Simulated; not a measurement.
C2H5BrClGa: single-point calculation

The run: single-point calculation of C2H5BrClGa. Method and program: RKS PBE0-D4/def2-TZVPP.

The geometry comes from this level: PBE0-D4/def2-TZVP.

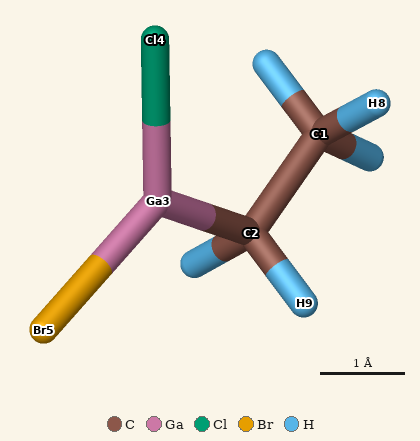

The structure (stick view, seen at a tilt; atoms are numbered from 1 in the order of the input). Sticks mark near contacts.

Input:
```yaml
crystal:
  periodic: [false, false, false]
  atoms:
    - {symbol: C, position_ang: [0.233894, -1.176390, 0.690561]}
    - {symbol: C, position_ang: [0.538811, 0.279323, 0.368757]}
    - {symbol: Ga, position_ang: [-0.623927, 1.068273, -0.995231]}
    - {symbol: Cl, position_ang: [-2.180651, -0.055162, -1.947928]}
    - {symbol: Br, position_ang: [-0.449280, 3.232976, -1.707985]}
    - {symbol: H, position_ang: [-0.783728, -1.304586, 1.064943]}
    - {symbol: H, position_ang: [0.917222, -1.556535, 1.455006]}
    - {symbol: H, position_ang: [0.334092, -1.815968, -0.188667]}
    - {symbol: H, position_ang: [1.563836, 0.409578, 0.007879]}
    - {symbol: H, position_ang: [0.449733, 0.918491, 1.252664]}
basis:
  gaussian: {orbitals: def2-TZVPP}
hamiltonian: {xc: pbe0, dispersion: d4}
output: {orbitals: {seedname: orbitals}}
```

Launch command:
```bash
dft run in.yaml --threads 4 --pin off --events-out ev --progress --plain --max-ram 10444MiB
```

What the program printed:
```
Functional definition: PBE0
  name "PBE0"
  cite "Adamo & Barone, J. Chem. Phys. 110, 6158 (1999) doi:10.1063/1.478522"
  cite "Perdew, Burke & Ernzerhof, Phys. Rev. Lett. 77, 3865 (1996) doi:10.1103/PhysRevLett.77.3865"
  parent pbe
  parameter a = 0.25
  parameter kappa = 0.804
  parameter beta = 0.06672455060314922
  exchange = (1 - a)*pbe_x(kappa = kappa, mu = beta*pi^2/3) + a*exact_x
  correlation = pbe_c(beta = beta)
1806 factors; their error is unknown
mean field evaluation 1: about -137076.2430 eV, gradient 6.3e1 eV
mean field evaluation 2: about -137068.2756 eV, gradient 8.5e1 eV
mean field evaluation 4: about -137084.9091 eV, gradient 3.8e0 eV
mean field evaluation 8: about -137084.9330 eV, gradient 7.5e-2 eV
mean field evaluation 16: about -137085.5738 eV, gradient 1.5e-4 eV
mean field -137085.57384314 eV, -5037.8019187962 hartree, gradient 2.9e-5 eV, S^2 0.000000; 0 other end points of the search recorded, 0 dependent functions left out
reference -137085.57387635 eV, -5037.8019200164 hartree; 50, 50 occupied and 220, 220 virtual orbitals, 1806 factors
Total energy: -137085.80119446 eV, -5037.8102738030 hartree
```

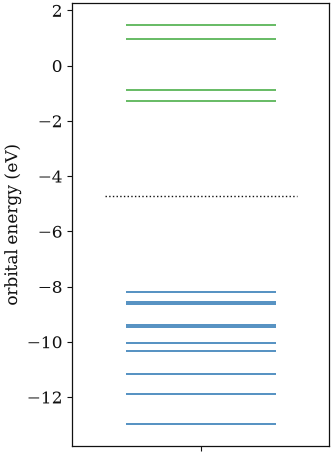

Orbital energies near the frontier; the dotted line parts filled from empty levels, and levels within 0.02 eV of each other stand side by side. Highest filled −8.20 eV, lowest empty −1.26 eV, 6.94 eV apart.

Key numbers:

| quantity | value |
| --- | --- |
| outcome | converged |
| total energy | −137085.8012 eV |
| mean-field energy | −137085.5739 eV |
| dispersion energy | −0.2273 eV |
| SCF solution under orbital rotations | stable |
| HOMO | −8.20 eV |
| LUMO | −1.26 eV |
| hardware | 4 threads of Arm Neoverse V1, 23 GiB of memory available, shared host |
| wall time | 7 s (CPU time 26 s) |
| peak memory | 1.2 GiB |
